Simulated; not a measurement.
# BH₃+ (doublet): one geometry, many settings at a displaced geometry (v2)

What do other methods and options give for BH₃+ (doublet) at this geometry, and how long do they take?

Program: an electronic-structure code, Gaussian basis. Level of theory: the settings change from run to run. These are calculated values, not measurements.

14 further runs of the same task are left out: 2 for a known fault of the program, 8 that didn't finish, 4 set aside as unsound or not needed.

## 1. What is computed

The geometry is a PBE0/def2-TZVP stationary point (not a proven minimum) with its atoms shifted at random (size 0.100 Å).

4 atoms, charge 1, spin multiplicity 2.

Atoms are counted from 1 here; the program's logs count them from 0.

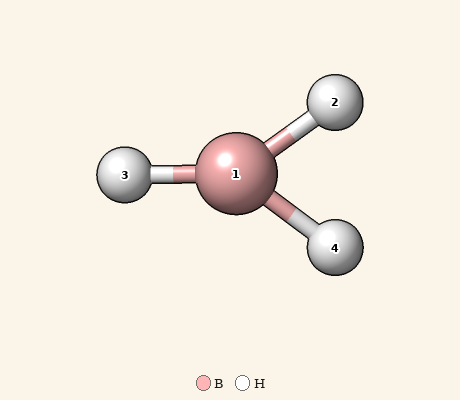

The geometry (boron pink, hydrogen white); atoms are numbered from 1 in the order of the file.

Coordinates:

```xyz
4

B     0.0188    0.0069    0.0655
H    -0.1461    0.7331   -0.9777
H    -0.0694   -0.0171    1.2431
H     0.0137   -0.7902   -0.9676
```

## 2. BCCD(T) on UHF/cc-pVDZ

Contents of in.yaml:

```yaml
crystal:
  periodic: [false, false, false]
  atoms:
    - {symbol: B, position_ang: [0.018817, 0.006921, 0.065471]}
    - {symbol: H, position_ang: [-0.146058, 0.733079, -0.977681]}
    - {symbol: H, position_ang: [-0.069437, -0.017129, 1.243098]}
    - {symbol: H, position_ang: [0.013671, -0.790183, -0.967647]}
basis:
  gaussian: {orbitals: cc-pVDZ}
total_charge: 1
magnetization: {spin_polarized: true, initial_magnetization: 1}
correlation: {method: bccd_t, electrons: outside_noble_gas}
```

On the command line:

```bash
$ dft run in.yaml --threads 1 --pin off --events-out ev --progress --plain --max-ram 2393MiB
```

What it wrote:

```text
Functional definition: HF
  name "HF"
  cite "Fock, Z. Phys. 61, 126 (1930) doi:10.1007/BF01340294"
  parent pbe
  exchange = exact_x
  correlation = 0
261 factors; integrals over basis functions are off by at most 1.1e-3 eV
mean field evaluation 1: about -706.4139 eV, gradient 7.2e0 eV
mean field evaluation 2: about -706.4137 eV, gradient 7.2e0 eV
mean field evaluation 4: about -706.9108 eV, gradient 4.7e-1 eV
mean field evaluation 8: about -706.9149 eV, gradient 2.7e-6 eV
mean field evaluation 16: about -706.9149 eV, gradient 1.3e-2 eV
mean field -706.91487144 eV, -25.9786423615 hartree, gradient 2.9e-6 eV, S^2 0.760999; 1 other end points of the search recorded, 0 dependent functions left out
1 core orbitals not correlated: weight in the atoms' cores, before any rotation towards them, 1.000 or more for the frozen orbitals, at most 0.000 for the correlated occupied ones
reference -706.91487144 eV, -25.9786423615 hartree; 3, 2 occupied and 25, 26 virtual orbitals, 261 factors
second order -1.85072419 eV of doubles, -0.00000000 eV of singles
cycle   1  -2.26568772 eV  change   -4.1e-1 eV  update   4.5e-2
cycle   2  -2.42836481 eV  change   -1.6e-1 eV  update   1.7e-2
cycle   3  -2.43240987 eV  change   -4.0e-3 eV  update   4.7e-3
cycle   4  -2.43338734 eV  change   -9.8e-4 eV  update   1.5e-3
cycle   5  -2.43295899 eV  change    4.3e-4 eV  update   4.2e-4
cycle   6  -2.43301601 eV  change   -5.7e-5 eV  update   1.9e-4
cycle   7  -2.43312461 eV  change   -1.1e-4 eV  update   9.3e-5
cycle   8  -2.43305649 eV  change    6.8e-5 eV  update   3.8e-5
cycle   9  -2.43308078 eV  change   -2.4e-5 eV  update   1.6e-5
cycle  10  -2.43307651 eV  change    4.3e-6 eV  update   6.4e-6
cycle  11  -2.43307672 eV  change   -2.1e-7 eV  update   2.7e-6
perturbative correction -0.03586846 eV, -0.0013181416 hartree
Total energy: -709.38381663 eV, -26.0693744234 hartree
```

Run time: 0.33 s. Hardware: 1 thread of Arm Neoverse V1, shared host.

From the report: ⟨S²⟩ of the determinant 0.761 (pure doublet: 0.75); correlation -2.4689 eV; largest double amplitude 0.05.

## 3. MP2 on UHF/STO-3G

in.yaml: that of step 2 with these lines changed.

```diff
@@ -8,5 +8,5 @@
 basis:
-  gaussian: {orbitals: cc-pVDZ}
+  gaussian: {orbitals: STO-3G, fitting: {mean_field: def2-universal-jkfit}}
 total_charge: 1
 magnetization: {spin_polarized: true, initial_magnetization: 1}
-correlation: {method: bccd_t, electrons: outside_noble_gas}
+correlation: {method: mp2, electrons: outside_noble_gas}
```

Launched as before.

What it wrote:

```text
Functional definition: HF
  name "HF"
  cite "Fock, Z. Phys. 61, 126 (1930) doi:10.1007/BF01340294"
  parent pbe
  exchange = exact_x
  correlation = 0
129 factors; integrals over basis functions are off by at most 4.7e-3 eV
mean field evaluation 1: about -697.8669 eV, gradient 6.5e0 eV
mean field evaluation 2: about -698.2335 eV, gradient 1.8e0 eV
mean field evaluation 4: about -698.2700 eV, gradient 1.8e-1 eV
mean field -698.27070161 eV, -25.6609749794 hartree, gradient 1.5e-6 eV, S^2 0.758817; 0 other end points of the search recorded, 0 dependent functions left out
1 core orbitals not correlated: weight in the atoms' cores, before any rotation towards them, 1.000 or more for the frozen orbitals, at most 0.000 for the correlated occupied ones
reference -698.27070161 eV, -25.6609749794 hartree; 3, 2 occupied and 4, 5 virtual orbitals, 129 factors
second order -0.84621297 eV of doubles, -0.00000000 eV of singles
Total energy: -699.11691458 eV, -25.6920727323 hartree
```

Run time: 0.06 s. Hardware: 1 thread of Arm Neoverse V1, shared host.

From the report: ⟨S²⟩ of the determinant 0.759 (pure doublet: 0.75).

## 4. MRCISD+Q(relaxed)(3,2)/STO-3G

in.yaml: that of step 3 with these lines changed.

```diff
@@ -10,3 +10,4 @@
 total_charge: 1
-magnetization: {spin_polarized: true, initial_magnetization: 1}
-correlation: {method: mp2, electrons: outside_noble_gas}
+magnetization: {spin_polarized: false, initial_magnetization: 1}
+correlation: {method: fic_mrcisd_q_relaxed, electrons: all, active_space: {window: {electrons: 3, orbitals: 2}}}
+accuracy: high
```

The command is unchanged.

What it wrote:

```text
Functional definition: HF
  name "HF"
  cite "Fock, Z. Phys. 61, 126 (1930) doi:10.1007/BF01340294"
  parent pbe
[...]
129 factors; integrals over basis functions are off by at most 4.7e-3 eV
[...]
mean field -698.20445594 eV, -25.6585404957 hartree, gradient 1.3e-8 eV, S^2 0.750000; 0 other end points of the search recorded, 0 dependent functions left out
reference -698.20445594 eV, -25.6585404957 hartree; 4, 3 occupied and 4, 5 virtual orbitals, 129 factors
state -698.20445594 eV, -25.6585404957 hartree
contracted CI cycle   1: correlation 0.00000000 eV, 0.0000000000 hartree, residual 7.61e0 eV
contracted CI cycle   2: correlation -1.31545047 eV, -0.0483419131 hartree, residual 1.54e0 eV
contracted CI cycle   3: correlation -1.34774571 eV, -0.0495287413 hartree, residual 5.09e-1 eV
contracted CI cycle   4: correlation -1.34959021 eV, -0.0495965255 hartree, residual 1.43e-1 eV
contracted CI cycle   5: correlation -1.34975287 eV, -0.0496025029 hartree, residual 3.12e-2 eV
contracted CI cycle   6: correlation -1.34976493 eV, -0.0496029462 hartree, residual 6.93e-3 eV
contracted CI cycle   7: correlation -1.34976605 eV, -0.0496029875 hartree, residual 3.08e-3 eV
contracted CI cycle   8: correlation -1.34976624 eV, -0.0496029944 hartree, residual 1.03e-3 eV
contracted CI cycle   9: correlation -1.34976626 eV, -0.0496029951 hartree, residual 3.78e-4 eV
contracted CI cycle  10: correlation -1.34976626 eV, -0.0496029952 hartree, residual 1.33e-4 eV
contracted CI cycle  11: correlation -1.34976626 eV, -0.0496029952 hartree, residual 4.19e-5 eV
contracted CI cycle  12: correlation -1.34976626 eV, -0.0496029952 hartree, residual 1.32e-5 eV
contracted CI cycle  13: correlation -1.34976626 eV, -0.0496029952 hartree, residual 2.99e-6 eV
state -698.20445594 eV, -25.6585404957 hartree; corrected -699.60411811 eV, -25.7099771320 hartree
WARN: 1 active orbitals are nearly empty or full. The corrections depend on them more than the energy does, and are more stable in an active space without them
Total energy: -699.60411811 eV, -25.7099771320 hartree
```

Run time: 0.18 s. Hardware: 1 thread of Arm Neoverse V1, shared host.

From the report: 2 determinants; active occupations 2.00, 1.00. The report marks this result as in doubt.

## 5. BCCD(T)/def2-mTZVP

Contents of in.yaml:

```yaml
crystal:
  periodic: [false, false, false]
  atoms:
    - {symbol: B, position_ang: [0.018817, 0.006921, 0.065471]}
    - {symbol: H, position_ang: [-0.146058, 0.733079, -0.977681]}
    - {symbol: H, position_ang: [-0.069437, -0.017129, 1.243098]}
    - {symbol: H, position_ang: [0.013671, -0.790183, -0.967647]}
basis:
  gaussian: {orbitals: def2-mTZVP}
total_charge: 1
magnetization: {spin_polarized: true, initial_magnetization: 1}
hamiltonian: {xc: {name: PBE}}
correlation: {method: bccd_t, electrons: outside_noble_gas, diis_vectors: 12}
accuracy: high
```

The command is unchanged.

What it wrote, cut to the lines that bear on the results:

```text
Functional definition: PBE
  name "PBE"
  cite "Perdew, Burke & Ernzerhof, Phys. Rev. Lett. 77, 3865 (1996) doi:10.1103/PhysRevLett.77.3865"
  parent pbe
[...]
547 factors; integrals over basis functions are off by at most 5.4e-9 eV
[...]
mean field -710.49156198 eV, -26.1100833142 hartree, gradient 4.5e-8 eV, S^2 0.752646; 0 other end points of the search recorded, 0 dependent functions left out
1 core orbitals not correlated: weight in the atoms' cores, before any rotation towards them, 1.000 or more for the frozen orbitals, at most 0.000 for the correlated occupied ones
reference -706.64470513 eV, -25.9687139324 hartree; 3, 2 occupied and 24, 25 virtual orbitals, 547 factors
second order -1.67133362 eV of doubles, -0.11159775 eV of singles
cycle   1  -2.07910742 eV  change   -3.0e-1 eV  update   4.1e-2
[...]
cycle  23  -2.21407595 eV  change   1.5e-10 eV  update  2.5e-10
perturbative correction -0.03574461 eV, -0.0013135901 hartree
Total energy: -708.89452568 eV, -26.0513933129 hartree
```

Wall time 1.7 s (1 thread of Arm Neoverse V1, shared host).

From the report: ⟨S²⟩ of the determinant 0.753 (pure doublet: 0.75); correlation -2.2498 eV; largest double amplitude 0.04.

## 6. BCCD on UHF/def2-TZVP

in.yaml: that of step 5 with these lines changed.

```diff
@@ -8,7 +8,5 @@
 basis:
-  gaussian: {orbitals: def2-mTZVP}
+  gaussian: {orbitals: def2-TZVP}
 total_charge: 1
 magnetization: {spin_polarized: true, initial_magnetization: 1}
-hamiltonian: {xc: {name: PBE}}
-correlation: {method: bccd_t, electrons: outside_noble_gas, diis_vectors: 12}
-accuracy: high
+correlation: {method: bccd, electrons: all}
```

Launched as before.

What it wrote, cut to the lines that bear on the results:

```text
Functional definition: HF
  name "HF"
  cite "Fock, Z. Phys. 61, 126 (1930) doi:10.1007/BF01340294"
  parent pbe
[...]
342 factors; integrals over basis functions are off by at most 1.2e-3 eV
[...]
mean field -707.13076153 eV, -25.9865761756 hartree, gradient 2.5e-6 eV, S^2 0.762011; 0 other end points of the search recorded, 0 dependent functions left out
reference -707.13076153 eV, -25.9865761756 hartree; 4, 3 occupied and 45, 46 virtual orbitals, 342 factors
second order -2.56602248 eV of doubles, -0.00000000 eV of singles
cycle   1  -3.00189682 eV  change   -4.4e-1 eV  update   4.5e-2
[...]
cycle  10  -3.16831570 eV  change   -5.1e-6 eV  update   7.8e-6
Total energy: -710.29907722 eV, -26.1030096300 hartree
```

Run time: 0.81 s. Hardware: 1 thread of Arm Neoverse V1, shared host.

From the report: ⟨S²⟩ of the determinant 0.762 (pure doublet: 0.75); correlation -3.1683 eV; largest double amplitude 0.04.

## 7. BCCD(T) on UHF/6-31++G**

in.yaml: that of step 6 with these lines changed.

```diff
@@ -8,5 +8,5 @@
 basis:
-  gaussian: {orbitals: def2-TZVP}
+  gaussian: {orbitals: "6-31++G**"}
 total_charge: 1
 magnetization: {spin_polarized: true, initial_magnetization: 1}
-correlation: {method: bccd, electrons: all}
+correlation: {method: bccd_t, electrons: all}
```

Launched as before.

What it wrote, cut to the lines that bear on the results:

```text
Functional definition: HF
  name "HF"
  cite "Fock, Z. Phys. 61, 126 (1930) doi:10.1007/BF01340294"
  parent pbe
[...]
336 factors; integrals over basis functions are off by at most 2.1e-3 eV
[...]
mean field -706.86650876 eV, -25.9768650656 hartree, gradient 1.5e-6 eV, S^2 0.759158; 0 other end points of the search recorded, 0 dependent functions left out
reference -706.86650876 eV, -25.9768650656 hartree; 4, 3 occupied and 33, 34 virtual orbitals, 336 factors
second order -2.03881656 eV of doubles, -0.00000000 eV of singles
cycle   1  -2.41184136 eV  change   -3.7e-1 eV  update   4.2e-2
[...]
cycle  10  -2.55698162 eV  change   -2.5e-6 eV  update   6.9e-6
perturbative correction -0.03954865 eV, -0.0014533860 hartree
Total energy: -709.46303903 eV, -26.0722857931 hartree
```

Wall time 0.54 s (1 thread of Arm Neoverse V1, shared host).

From the report: ⟨S²⟩ of the determinant 0.759 (pure doublet: 0.75); correlation -2.5965 eV; largest double amplitude 0.04.

## 8. HF/def2-mTZVP

in.yaml: that of step 7 with these lines changed.

```diff
@@ -8,5 +8,6 @@
 basis:
-  gaussian: {orbitals: "6-31++G**"}
+  gaussian: {orbitals: def2-mTZVP, fitting: {mean_field: def2-universal-jkfit}}
 total_charge: 1
 magnetization: {spin_polarized: true, initial_magnetization: 1}
-correlation: {method: bccd_t, electrons: all}
+hamiltonian: {xc: hf}
+output: {orbitals: {seedname: orbitals}}
```

Same command.

What it wrote:

```text
Functional definition: HF
  name "HF"
  cite "Fock, Z. Phys. 61, 126 (1930) doi:10.1007/BF01340294"
  parent pbe
  exchange = exact_x
  correlation = 0
129 factors; integrals over basis functions are off by at most 5.9e-1 eV
mean field evaluation 1: about -706.2984 eV, gradient 7.4e0 eV
mean field evaluation 2: about -706.7671 eV, gradient 2.0e0 eV
mean field evaluation 4: about -706.8202 eV, gradient 2.5e-1 eV
mean field -706.82160020 eV, -25.9752147064 hartree, gradient 1.4e-5 eV, S^2 0.759661; 0 other end points of the search recorded, 0 dependent functions left out
reference -706.82160020 eV, -25.9752147064 hartree; 4, 3 occupied and 24, 25 virtual orbitals, 129 factors
Total energy: -706.82160020 eV, -25.9752147064 hartree
```

It took 0.09 s on 1 thread of Arm Neoverse V1, shared host.

From the report: ⟨S²⟩ of the determinant 0.760 (pure doublet: 0.75).

## 9. MRCISD+Q(relaxed)(5,7)/6-31G

Contents of in.yaml:

```yaml
crystal:
  periodic: [false, false, false]
  atoms:
    - {symbol: B, position_ang: [0.018817, 0.006921, 0.065471]}
    - {symbol: H, position_ang: [-0.146058, 0.733079, -0.977681]}
    - {symbol: H, position_ang: [-0.069437, -0.017129, 1.243098]}
    - {symbol: H, position_ang: [0.013671, -0.790183, -0.967647]}
basis:
  gaussian: {orbitals: 6-31G}
total_charge: 1
magnetization: {spin_polarized: false, initial_magnetization: 1}
correlation: {method: fic_mrcisd_q_relaxed, electrons: outside_noble_gas, active_space: {window: {electrons: 5, orbitals: 7}}}
```

Same command.

What it wrote, cut to the lines that bear on the results:

```text
Functional definition: HF
  name "HF"
  cite "Fock, Z. Phys. 61, 126 (1930) doi:10.1007/BF01340294"
  parent pbe
[...]
222 factors; integrals over basis functions are off by at most 3.1e-4 eV
[...]
mean field -706.15757049 eV, -25.9508120649 hartree, gradient 1.2e-6 eV, S^2 0.750000; 0 other end points of the search recorded, 0 dependent functions left out
reference -706.15757049 eV, -25.9508120649 hartree; 4, 3 occupied and 11, 12 virtual orbitals, 222 factors
state -707.53651209 eV, -26.0014872339 hartree
contracted CI cycle   1: correlation 0.00000000 eV, 0.0000000000 hartree, residual 4.21e0 eV
contracted CI cycle   2: correlation -0.33066841 eV, -0.0121518401 hartree, residual 1.07e0 eV
contracted CI cycle   3: correlation -0.34842703 eV, -0.0128044574 hartree, residual 3.70e-1 eV
contracted CI cycle   4: correlation -0.35083247 eV, -0.0128928556 hartree, residual 1.28e-1 eV
contracted CI cycle   5: correlation -0.35111721 eV, -0.0129033196 hartree, residual 4.61e-2 eV
contracted CI cycle   6: correlation -0.35115875 eV, -0.0129048459 hartree, residual 1.66e-2 eV
contracted CI cycle   7: correlation -0.35116419 eV, -0.0129050461 hartree, residual 6.68e-3 eV
contracted CI cycle   8: correlation -0.35116507 eV, -0.0129050783 hartree, residual 2.26e-3 eV
contracted CI cycle   9: correlation -0.35116516 eV, -0.0129050816 hartree, residual 8.02e-4 eV
state -707.53651209 eV, -26.0014872339 hartree; corrected -707.89030283 eV, -26.0144888038 hartree
Total energy: -707.89030283 eV, -26.0144888038 hartree
```

Wall time 2.3 s (1 thread of Arm Neoverse V1, shared host).

From the report: 735 determinants; active occupations 1.97, 1.97, 1.00, 0.02, 0.02, 0.01, 0.01.

## 10. CCSDT on ROHF/def2-TZVP

in.yaml: that of step 9 with these lines changed.

```diff
@@ -8,5 +8,6 @@
 basis:
-  gaussian: {orbitals: 6-31G}
+  gaussian: {orbitals: def2-TZVP, point_charges: [{charge: 0.50, position_ang: [4.874, 0.686, 0.053]}]}
 total_charge: 1
 magnetization: {spin_polarized: false, initial_magnetization: 1}
-correlation: {method: fic_mrcisd_q_relaxed, electrons: outside_noble_gas, active_space: {window: {electrons: 5, orbitals: 7}}}
+correlation: {method: ccsdt, electrons: outside_noble_gas}
+scf: {lower_state_search: off}
```

The command is unchanged.

What it wrote, cut to the lines that bear on the results:

```text
Functional definition: HF
  name "HF"
  cite "Fock, Z. Phys. 61, 126 (1930) doi:10.1007/BF01340294"
  parent pbe
[...]
687 factors; integrals over basis functions are off by at most 2.3e-7 eV
[...]
mean field -705.54698285 eV, -25.9283733828 hartree, gradient 1.4e-6 eV, S^2 0.750000; 0 other end points of the search recorded, 0 dependent functions left out
1 core orbitals not correlated: weight in the atoms' cores, before any rotation towards them, 1.000 or more for the frozen orbitals, at most 0.000 for the correlated occupied ones
reference -705.54698285 eV, -25.9283733828 hartree; 3, 2 occupied and 45, 46 virtual orbitals, 687 factors
second order -2.20732007 eV of doubles, -0.08097465 eV of singles
cycle   1  -2.69042575 eV  change   -4.0e-1 eV  update   4.6e-2
[...]
cycle  14  -2.90945962 eV  change    3.0e-7 eV  update   4.0e-7
Total energy: -708.45644247 eV, -26.0352940518 hartree
Checks for a lower state left out: stability, starts, cluster_reference, orbital_swaps, neighbouring_geometries, increment
```

It took 11 s on 1 thread of Arm Neoverse V1, shared host; peak memory 0.27 GiB.

From the report: correlation -2.9095 eV; T1 0.018; largest double amplitude 0.05.

## 11. All runs side by side

 † marks a result that the program doubts.

```
                                          level         correlated  functions  energy (eV)    time
                         BCCD(T) on UHF/cc-pVDZ  outside noble gas         29    -709.3838  0.33 s
                              MP2 on UHF/STO-3G  outside noble gas          8    -699.1169  0.06 s
                MRCISD+Q(relaxed)(3,2)/STO-3G †                all          8    -699.6041  0.18 s
           BCCD(T)/def2-mTZVP (on PBE orbitals)  outside noble gas         28    -708.8945   1.7 s
                          BCCD on UHF/def2-TZVP                all         49    -710.2991  0.81 s
                       BCCD(T) on UHF/6-31++G**                all         37    -709.4630  0.54 s
                                  HF/def2-mTZVP                            28    -706.8216  0.09 s
                   MRCISD+Q(relaxed)(5,7)/6-31G  outside noble gas         15    -707.8903   2.3 s
CCSDT on ROHF/def2-TZVP (beside a point charge)  outside noble gas         49    -708.4564    11 s
```

## 12. Results

| quantity | value |
| --- | --- |
| runs | 9 |
| quickest | MP2 on UHF/STO-3G, 0.06 s |
| slowest | CCSDT on ROHF/def2-TZVP (beside a point charge), 11 s |

In words: Total energies in different bases, with other cores or another treatment of relativity can't be set against each other. CCSDT on ROHF/def2-TZVP (beside a point charge) took 184 times as long as MP2 on UHF/STO-3G; the jobs differ in more than the method.
